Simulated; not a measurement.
Run report: LaAl$_{2}$Ge$_{2}$, single-point calculation

- system: LaAl$_{2}$Ge$_{2}$ (P-3m1, 5 atoms in the cell)
- method: DFT PBE, spin-orbit coupling, plane waves, PAW

The structure derives from an entry of the Crystallography Open Database. It belongs to a series of runs on one base structure; here: spin-orbit coupling: topological invariants. Figures and captions count atoms from 1; the log counts them from 0 in places.

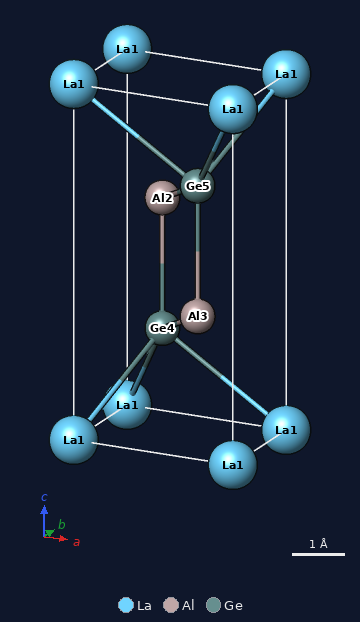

*The structure as given in the input (ball-and-stick view of the cell of the calculation, seen slightly off an axis; atoms are numbered from 1 in the order of the input).*

Input
```yaml
crystal:
  lattice:
    - [4.2969999022, 0.0, 0.0]
    - [-2.1484999511, 3.7213110754, 0.0]
    - [0.0, 0.0, 7.0130006603]
  atoms:
    - { symbol: La, position: [0.0, 0.0, 0.0] }
    - { symbol: Al, position: [0.3333333333, 0.6666666667, 0.6387] }
    - { symbol: Al, position: [0.6666666667, 0.3333333333, 0.3613] }
    - { symbol: Ge, position: [0.3333333333, 0.6666666667, 0.27192] }
    - { symbol: Ge, position: [0.6666666667, 0.3333333333, 0.72808] }
basis:
  ecutwfc: 420
  ecutrho_ratio: 4
kpoints:
  mp_grid: { grid: [6, 6, 4] }
hamiltonian:
  xc: pbe
scf:
  occupations: { method: gaussian, width: 0.05 }
output:
  forces: true
  stress: true
  eigenvalues: true
  populations: true
  hubbard: { sites: [{ species: La, l: f }] }
  topological_invariants: true
magnetization:
  noncollinear: true
  spin_orbit: true
```

Hardware: 8 threads of Arm Neoverse V1, 24 GiB of memory available, shared host.

Launch command:
```bash
dft run input.yaml --threads 8 --pin off --max-ram 15360MiB --backend cpu --events-out ev --progress --plain --runs-dir out
```

Log
```
La: projections on atomic orbitals take those of the free atom [Kr 4d10] 4f0 5s2 5p6 5d1 6s2, of charge +0.00 (hamiltonian.pseudopotentials.projection_atoms); the dataset's partial waves leave at most 8.5e-6 of an orbital's norm unspanned inside its sphere
band count auto-derived: 68 (N_el = 45.0; filled up to band 45; 56 without output.topological_invariants, output.pair_interaction, output.eigenstates.de_dk, output.active_space.bands or, under a hybrid functional, output.transmission)
Engine: dft, aarch64-unknown-linux-gnu
Pseudopotentials: kind: paw_fr
Pseudopotential: La, paw_fr, valence charge 11, recommended cutoff 420 eV (normal), La.paw#standard-fr
Pseudopotential: Al, paw_fr, valence charge 3, recommended cutoff 420 eV (normal), Al.paw#standard-fr
Pseudopotential: Ge, paw_fr, valence charge 14, recommended cutoff 420 eV (normal), Ge.paw#standard-fr
Functional definition: PBE
  parameter kappa = 0.804
  parameter beta = 0.06672455060314922
  exchange = pbe_x(kappa = kappa, mu = beta*pi^2/3)
  correlation = pbe_c(beta = beta)
non-collinear run that drives no moment, with spin-orbit: no starting moment large enough to seed its density (crystal.atoms[].spin), no starting occupations that ask for one, no magnetisation constraint and no magnetic field, so the semilocal B_xc is pinned to zero
Crystal: 5 atoms, lattice volume = 112.141 Å³
Basis set: ecut = 420 eV, 2189 PW (Γ), exchange–correlation on 60×60×96 points (8 copies of the dense FFT grid, shifted against one another)
Bands: 68, of which v1, the nominal top of the filled ones, is band 45 counted from 1 (44 counted from 0)
Symmetry: 12 space group operations + 12 with time reversal
Magnetic group: BNS 164.86 (UNI 1316), of the structure as read, at distance tolerance 4.8e-5 Å
k-points: 24 of 144
Projection manifold: j_resolved (fully-relativistic pseudo-atomic orbitals)
Non-local potential: La, projectors of the file, l = 0: 3, l = 1: 4, l = 2: 4, l = 3: 6
Non-local potential: Al, projectors of the file, l = 0: 2, l = 1: 4, l = 2: 2
Non-local potential: Ge, projectors of the file, l = 0: 2, l = 1: 4, l = 2: 6, l = 3: 2
PAW form: soft (Blöchl's): semilocal exchange-correlation on the pseudo side does not see the compensation charge
PAW one-centre angular grid: La, 590 points (default); XC on 64 Gauss nodes
PAW one-centre angular grid: Al, 110 points (default); XC on 64 Gauss nodes
PAW one-centre angular grid: Ge, 590 points (default); XC on 64 Gauss nodes
Initial density: superposition of atomic densities (chi_scale 0.1, normalization cell, long waves kept (reshape's long-wave potential 0.05 eV rms))
Initial wavefunctions: pseudopotential atomic-orbital guess
Functional: x = pbe(κ = 0.804, μ = 0.2195149727645171), c = pbe(β = 0.06672455060314922)
SCF iter   1: F=—  HF=-15924.609172 eV  |F-HF|=—  |Δ(HF+E_count)|=         —  Δρ=4.55e-2  dr2=1.16e1  dr2_m=0.00e0 (ungated)  ethr=3.10e-3  |M|=0.00e0 ∫|m|=0.00e0 μB  |m|>n=0.0e0 m-floor=0.0e0 τ_xc=0.0e0  β_m=0.30  ⟨swp⟩=6.0  Hψ=3820  notcnv=0
preconditioner: auto → Kerker (q_TF=auto, 2.343 Å⁻¹)  [metal: Δε(μ)=0.023 eV  Ē_g=15.539 eV  σ=0.050 eV  W_gap=0.25  n_scr=22 (ndim 8)  ℏωp=23.0 eV  f_vac=0.000  D(μ)=4.39/eV (n_scr^D=34)]
spin=Noncollinear: Kerker preconditioning applied to the charge; magnetization (m_x, m_y, m_z) channels mix plain (no charge-response kernel on spin).
SCF iter   2: F=—  HF=-15923.719020 eV  |F-HF|=—  |Δ(HF+E_count)|=   8.90e-1  Δρ=2.89e-2  dr2=4.40e0  dr2_m=0.00e0 (ungated)  ethr=3.10e-3  |M|=0.00e0 ∫|m|=0.00e0 μB  |m|>n=0.0e0 m-floor=0.0e0 τ_xc=0.0e0  β_m=0.45  ⟨swp⟩=3.5  Hψ=1538  notcnv=0  defer=390
SCF iter   3: F=—  HF=-15923.173943 eV  |F-HF|=—  |Δ(HF+E_count)|=   5.45e-1  Δρ=1.43e-2  dr2=1.13e0  dr2_m=0.00e0 (ungated)  ethr=3.10e-3  |M|=0.00e0 ∫|m|=0.00e0 μB  |m|>n=0.0e0 m-floor=0.0e0 τ_xc=0.0e0  β_m=0.53  ⟨swp⟩=2.7  Hψ=879  notcnv=0  defer=390
SCF iter   4: F=—  HF=-15922.985622 eV  |F-HF|=—  |Δ(HF+E_count)|=   1.88e-1  Δρ=3.89e-3  dr2=3.37e-2  dr2_m=0.00e0 (ungated)  ethr=2.52e-3  |M|=0.00e0 ∫|m|=0.00e0 μB  |m|>n=0.0e0 m-floor=0.0e0 τ_xc=0.0e0  β_m=0.76  ⟨swp⟩=2.5  Hψ=987  notcnv=0  defer=416
SCF iter   5: F=—  HF=-15922.983805 eV  |F-HF|=—  |Δ(HF+E_count)|=   1.82e-3  Δρ=1.77e-3  dr2=7.33e-3  dr2_m=0.00e0 (ungated)  ethr=7.49e-5  |M|=0.00e0 ∫|m|=0.00e0 μB  |m|>n=0.0e0 m-floor=0.0e0 τ_xc=0.0e0  β_m=0.74  ⟨swp⟩=2.8  Hψ=1214  notcnv=0  defer=424
SCF iter   6: F=—  HF=-15922.982894 eV  |F-HF|=—  |Δ(HF+E_count)|=   9.11e-4  Δρ=7.49e-4  dr2=1.46e-3  dr2_m=0.00e0 (ungated)  ethr=1.63e-5  |M|=0.00e0 ∫|m|=0.00e0 μB  |m|>n=0.0e0 m-floor=0.0e0 τ_xc=0.0e0  β_m=0.87  ⟨swp⟩=2.0  Hψ=1177  notcnv=0  defer=424
SCF iter   7: F=—  HF=-15922.983229 eV  |F-HF|=—  |Δ(HF+E_count)|=   3.36e-4  Δρ=2.97e-4  dr2=1.27e-4  dr2_m=0.00e0 (ungated)  ethr=3.25e-6  |M|=0.00e0 ∫|m|=0.00e0 μB  |m|>n=0.0e0 m-floor=0.0e0 τ_xc=0.0e0  β_m=0.93  ⟨swp⟩=2.0  Hψ=1119  notcnv=0  defer=424
SCF iter   8: F=—  HF=-15922.983242 eV  |F-HF|=—  |Δ(HF+E_count)|=   1.31e-5  Δρ=6.12e-5  dr2=3.30e-6  dr2_m=0.00e0 (ungated)  ethr=2.83e-7  |M|=0.00e0 ∫|m|=0.00e0 μB  |m|>n=0.0e0 m-floor=0.0e0 τ_xc=0.0e0  β_m=0.97  ⟨swp⟩=2.0  Hψ=1123  notcnv=0  defer=424
SCF iter   9: F=—  HF=-15922.983197 eV  |F-HF|=—  |Δ(HF+E_count)|=   4.58e-5  Δρ=1.23e-5  dr2=3.07e-7  dr2_m=0.00e0 (ungated)  ethr=7.34e-9  |M|=0.00e0 ∫|m|=0.00e0 μB  |m|>n=0.0e0 m-floor=0.0e0 τ_xc=0.0e0  β_m=0.98  ⟨swp⟩=2.2  Hψ=1314  notcnv=0  defer=424
SCF iter  10: F=-15922.983197 eV  HF=-15922.983197 eV  |F-HF|=1.02e-8  |Δ(HF+E_count)|=   1.63e-7  Δρ=3.47e-6  dr2=1.55e-8  dr2_m=0.00e0 (ungated)  ethr=2.22e-10  |M|=0.00e0 ∫|m|=0.00e0 μB  |m|>n=0.0e0 m-floor=0.0e0 τ_xc=0.0e0  ⟨swp⟩=11.8  Hψ=4656  notcnv=0
Converged-ψ floor refinement (derivative, response, wavefunction or occupation consumer): ⟨swp⟩=7.2  Hψ=6783  notcnv=0
SCF 1 converged in 10 iterations: F = -15922.983197 eV  dr2 = 1.55e-8
  greatest PAW one-centre occupation: 0.998 electrons in one spin orbital (limit 2), on the Ge atom at site 4 (counted from 0), in its partial waves of l = 2
```

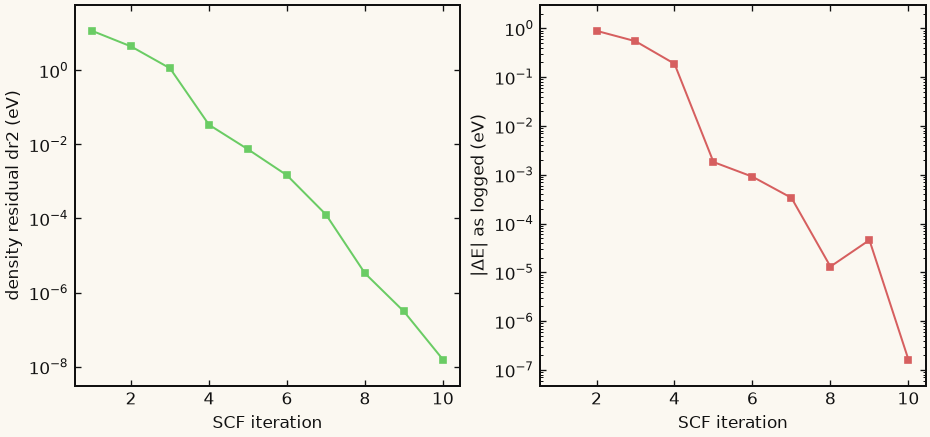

*Convergence of the self-consistent field: density residual dr2 and size of the energy change against the SCF iteration.*

The residual falls at every step.

```
SCF converged after 10 iterations
Magnetization: |M| = 0.0000 μB,  M = (+0.0000, +0.0000, +0.0000) μB
Absolute magnetization: 0.0000 μB (∫|m|)
  site 0: m = (+0.0000, +0.0000, +0.0000) μB, |m| = 0.0000 μB  (R = 1.29 Å)
  site 1: m = (+0.0000, +0.0000, +0.0000) μB, |m| = 0.0000 μB  (R = 1.06 Å)
  site 2: m = (+0.0000, +0.0000, +0.0000) μB, |m| = 0.0000 μB  (R = 1.06 Å)
  site 3: m = (+0.0000, +0.0000, +0.0000) μB, |m| = 0.0000 μB  (R = 1.06 Å)
  site 4: m = (+0.0000, +0.0000, +0.0000) μB, |m| = 0.0000 μB  (R = 1.06 Å)
Free energy (F): -15922.983197 eV
Harris-Foulkes:  -15922.983197 eV  (|F-HF|=1.02e-8)
Internal energy: -15922.982123 eV  (E = F + TS)
E sigma→0 (E₀):  -15922.982660 eV
Entropy (-TS):   -0.001074 eV (-0.215 meV/atom)
Fermi energy:    9.653481 eV
--- Per-component energies (eV) ---
  E_band       = -296.038340
  E_kinetic    = 461.489575
  E_local      = -5582.932304  (includes V_loc(G=0)·N_el)
  E_nonlocal   = 953.416492
  E_hartree    = 2452.716721
  E_xc         = -370.731861
  E_vxc        = -335.841874  (∫ρ·V_xc dr)
  E_paw        = -10396.558973  (= ΣΔE_a)
  E_vpaw       = -697.603578  (= ΣTr[D̂ρ^β])
  E_aug_tail   = 0.000613  (compensation charges beyond the density's cutoff)
  E_ewald      = -3440.382384
  E_smearing   = -0.001074  (= −TS)
  E_closure    = 0.000000  (closes the sum)
  Σ components = -15922.983197   (vs F -15922.983197, Δ=0.00e0)
--- Forces (eV/Å), atoms counted from 1 ---
  atom   1  La     0.00000000     0.00000000     0.00000000
  atom   2  Al     0.00000000    -0.00000000     0.00929228
  atom   3  Al     0.00000000     0.00000000    -0.00929228
  atom   4  Ge     0.00000000    -0.00000000    -0.13612156
  atom   5  Ge     0.00000000     0.00000000     0.13612156
  max |Σ_I F_I| component: 9.25e-18 eV/Å
--- Stress (GPa, compression-positive) ---
        1.425879       0.000000      -0.000000
        0.000000       1.425879      -0.000000
       -0.000000       0.000000       0.971956
  P = ⅓ Tr σ = 1.2746 GPa (12.746 kbar)
--- Band table (eV; the first three rows and the last of 24) ---
  k-point 0: bands = ["-23.2835", "-23.2835", "-14.9858", "-14.9858", "-14.9858", "-14.9858", "-14.9732", "-14.9732", "-14.9717", "-14.9717", "-14.4104", "-14.4104", "-14.4098", "-14.4098", "-14.3925", "-14.3925", "-14.3903", "-14.3903", "-14.3881", "-14.3881", "-14.3878", "-14.3878", "-8.7079", "-8.7079", "-6.4238", "-6.4238", "-6.1538", "-6.1538", "-1.5210", "-1.5210", "0.7845", "0.7845", "4.4885", "4.4885", "7.3374", "7.3374", "7.4120", "7.4120", "8.6823", "8.6823", "9.0009", "9.0009", "9.1268", "9.1268", "9.5747", "9.5747", "10.0663", "10.0663", "10.5749", "10.5749", "10.6174", "10.6174", "11.0027", "11.0027", "11.0269", "11.0269", "11.0996", "11.0996", "11.2156", "11.2156", "11.2503", "11.2503", "11.2963", "11.2963", "11.6295", "11.6295", "11.8228", "11.8228"]
  k-point 1: bands = ["-23.2835", "-23.2835", "-14.9862", "-14.9862", "-14.9854", "-14.9854", "-14.9732", "-14.9732", "-14.9716", "-14.9716", "-14.4110", "-14.4110", "-14.4092", "-14.4092", "-14.3927", "-14.3927", "-14.3902", "-14.3902", "-14.3881", "-14.3881", "-14.3878", "-14.3878", "-8.7090", "-8.7090", "-6.4296", "-6.4296", "-6.1537", "-6.1537", "-1.3422", "-1.3422", "0.4028", "0.4028", "5.0875", "5.0875", "7.4893", "7.4893", "7.5666", "7.5666", "8.1843", "8.1843", "8.5939", "8.5939", "8.6824", "8.6824", "8.8636", "8.8636", "10.2051", "10.2051", "10.4160", "10.4160", "10.4388", "10.4388", "11.1018", "11.1018", "11.1896", "11.1896", "11.3304", "11.3304", "11.4116", "11.4116", "11.4597", "11.4597", "11.6188", "11.6188", "11.7657", "11.7657", "12.2487", "12.2487"]
  k-point 2: bands = ["-23.2835", "-23.2835", "-14.9864", "-14.9864", "-14.9852", "-14.9852", "-14.9733", "-14.9733", "-14.9716", "-14.9716", "-14.4113", "-14.4113", "-14.4089", "-14.4089", "-14.3928", "-14.3928", "-14.3901", "-14.3901", "-14.3881", "-14.3881", "-14.3878", "-14.3878", "-8.7100", "-8.7100", "-6.4354", "-6.4354", "-6.1537", "-6.1537", "-1.0784", "-1.0784", "-0.0285", "-0.0285", "6.0601", "6.0601", "7.0018", "7.0018", "7.8582", "7.8582", "7.9570", "7.9570", "8.0198", "8.0198", "8.0843", "8.0843", "8.9475", "8.9475", "10.0051", "10.0051", "10.2677", "10.2677", "10.2876", "10.2876", "11.1789", "11.1789", "11.2471", "11.2471", "11.4795", "11.4795", "11.4931", "11.4931", "11.5087", "11.5087", "11.6654", "11.6654", "12.0587", "12.0587", "12.7126", "12.7126"]
  k-point 23: bands = ["-23.2523", "-23.2523", "-14.9845", "-14.9845", "-14.9841", "-14.9841", "-14.9724", "-14.9724", "-14.9711", "-14.9711", "-14.4081", "-14.4081", "-14.4075", "-14.4075", "-14.3930", "-14.3930", "-14.3910", "-14.3910", "-14.3870", "-14.3870", "-14.3857", "-14.3857", "-8.8094", "-8.8094", "-6.4988", "-6.4988", "-6.4174", "-6.4174", "0.5490", "0.5490", "0.5699", "0.5699", "4.0365", "4.0365", "4.0922", "4.0922", "5.5133", "5.5133", "6.3914", "6.3914", "7.2938", "7.2938", "7.2967", "7.2967", "10.1906", "10.1906", "10.1927", "10.1927", "11.0576", "11.0576", "11.2574", "11.2574", "11.3357", "11.3357", "11.4068", "11.4068", "11.5748", "11.5748", "11.7086", "11.7086", "11.7481", "11.7481", "12.5856", "12.5856", "13.4563", "13.4563", "13.6704", "13.6704"]
--- Löwdin populations: 5 sites ---
  site symbol       q [e]
     0     La     10.6775
     1     Al      2.6996
     2     Al      2.6996
     3     Ge     14.4013
     4     Ge     14.4013
  spilling = 0.002683 (of n_electrons = 45.000000)
--- Occupation matrices: 1 shell (Löwdin-built; ε = 2.00e-2, provisional) ---
  La0 f_4F: site group D3d (-3m)
  La0 f_4F spinor Tr n = 0.2057  λ = 0.008 0.008 0.008 0.008 0.011 0.011 0.012 0.012 0.020 0.020 0.022 0.022 0.022 0.022  [14× z3 0.14 E1/2u(0.71)]
  Tr n, λ and their labels are of the run-group-symmetrised matrices; stabiliser: 24 of 24 elements of G0×{1,Θ} (closed), max defect 1.8e-16 at τ = 4.2e-3
--- Topological invariants of the lowest 45 bands, as many as the electrons (of this functional, at the state reached) ---
  no Z2 indices: the filled and the empty bands touch
  bands 45 and 46 are not found separated in these cells of the mesh, within one of each symmetry-equivalent set of those that the search began with, neighbours on one line: 42
    smallest gap kept 0 eV, known to 5.6e-4 eV, at k = (0.3333, 0.5000, 0.5000) in reciprocal vectors, cells: 42
  smallest direct gap kept (no minimum is searched for): 0 eV, known to 5.6e-4 eV, at k = (0.0000, 0.0000, 0.0000) in reciprocal vectors
  plane       ν
  k1 = 0      –   in a cell that reaches it, or an image of one, bands 45 and 46 touch: smallest gap kept 0 eV, known to 5.6e-4 eV, at k = (0.0000, 0.0000, 0.2500) in reciprocal vectors
  k1 = 1/2    –   in a cell that reaches it, or an image of one, bands 45 and 46 touch: smallest gap kept 0 eV, known to 5.6e-4 eV, at k = (0.0000, 0.5000, 0.2500) in reciprocal vectors
  k2 = 0      –   in a cell that reaches it, or an image of one, bands 45 and 46 touch: smallest gap kept 0 eV, known to 5.6e-4 eV, at k = (0.0000, 0.0000, 0.2500) in reciprocal vectors
  k2 = 1/2    –   in a cell that reaches it, or an image of one, bands 45 and 46 touch: smallest gap kept 0 eV, known to 5.6e-4 eV, at k = (0.0000, 0.5000, 0.2500) in reciprocal vectors
  k3 = 0      –   in a cell that reaches it, or an image of one, bands 45 and 46 touch: smallest gap kept 0 eV, known to 5.6e-4 eV, at k = (0.0000, 0.0000, 0.0000) in reciprocal vectors
  k3 = 1/2    –   in a cell that reaches it, or an image of one, bands 45 and 46 touch: smallest gap kept 0 eV, known to 5.6e-4 eV, at k = (0.0000, 0.0000, 0.2500) in reciprocal vectors
```

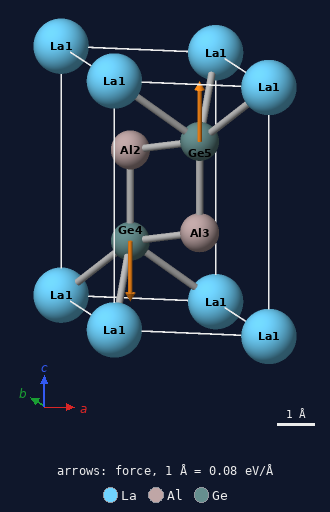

*Forces on the atoms as orange arrows (ball-and-stick view of the cell of the calculation, seen slightly off an axis; atoms are numbered from 1 in the order of the input); the smallest are left out.*

The largest act on Ge4, Ge5 (0.14 eV/Å). The geometry is not a stationary point of this energy.

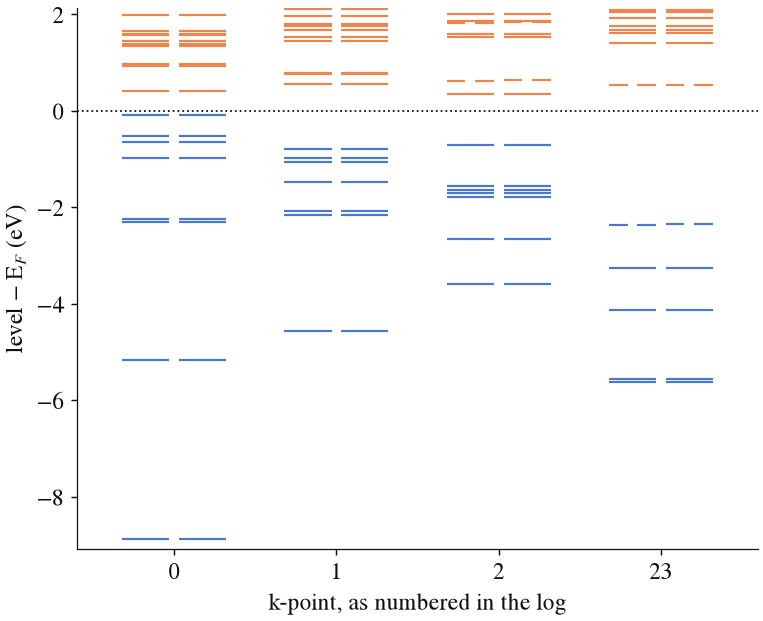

*Kohn–Sham levels near the Fermi level (dotted) at the few k-points that the log prints; levels within 0.02 eV of each other stand side by side.*

The system is metallic on the full mesh.

Summary

```csv
quantity,value
outcome,converged
space group (tolerance 0.01 Å),P-3m1 (164)
electrons treated,45
free energy,−15922.9832 eV
Fermi energy,9.653 eV
gap on the k-point mesh,none (metallic)
net moment of the cell,0.00 μB
integrated absolute moment,0.00 μB
pressure,1.27 GPa
largest force (length of the vector),0.136 eV/Å
wall time,9.9 s (CPU time 70 s)
peak memory,1.4 GiB
```
